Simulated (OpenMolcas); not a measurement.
## HBr (hydrogen bromide): the dipole moment, rung by rung

HBr: 2 atoms, total charge 0, spin state singlet. SMILES: `Br`. The shape is that of a PBE0-D4/def2-TZVP optimisation.

```xyz
2

Br   -0.6032    0.2180   -0.3050
H     0.6032   -0.2180    0.3050
```

Each level gives the dipole moment (D). The values are calculated.

**The experiment to reproduce.** NIST CCCBDB gives the dipole moment of the gas as 0.83 D.

```csv
level,kind,program,value (D),computed − measured,CPU time
SVWN5/cc-pVTZ,LDA,OpenMolcas,0.99,+0.16,5.7 s
BLYP/cc-pVTZ,GGA,OpenMolcas,0.88,+0.05,8.1 s
revPBE/cc-pVTZ,GGA,OpenMolcas,0.90,+0.07,7.8 s
M06-L/cc-pVTZ,meta-GGA,OpenMolcas,0.89,+0.06,9.1 s
TPSS/cc-pVTZ,meta-GGA,OpenMolcas,0.92,+0.09,11 s
r2SCAN/cc-pVTZ,meta-GGA,OpenMolcas,0.97,+0.14,10 s
BHLYP/cc-pVTZ,global hybrid,OpenMolcas,0.97,+0.14,7.4 s
M06-2X/cc-pVTZ,hybrid meta-GGA,OpenMolcas,0.97,+0.14,10 s
```

Nearest: BLYP/cc-pVTZ (+0.05 D); farthest: SVWN5/cc-pVTZ (+0.16 D). The measured dipole is a vibrational average, so differences of a few hundredths of a debye mean little. Computed less measured by kind, in D (cc-pVTZ rows): LDA +0.16; GGA +0.05 to +0.07; meta-GGA +0.06 to +0.14; global hybrid +0.14 to +0.14. All-electron rows without a relativistic Hamiltonian named are non-relativistic. Magnitudes only: a small dipole may point the other way at some levels. CPU times are rough (shared hosts): they show what a rung costs within a factor of a few.

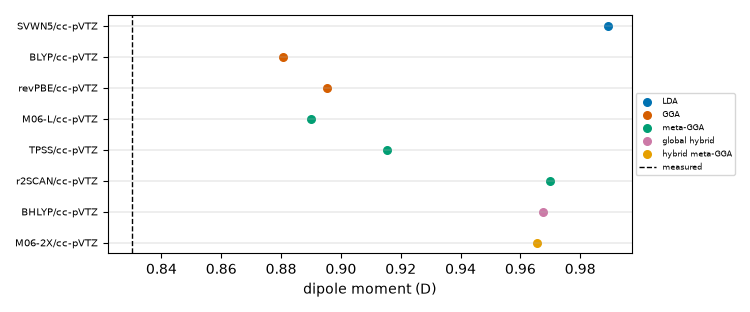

The values of the table, level by level.

Hardware for the timed runs behind this: one thread of Arm Neoverse V1. The machines were shared with other jobs.
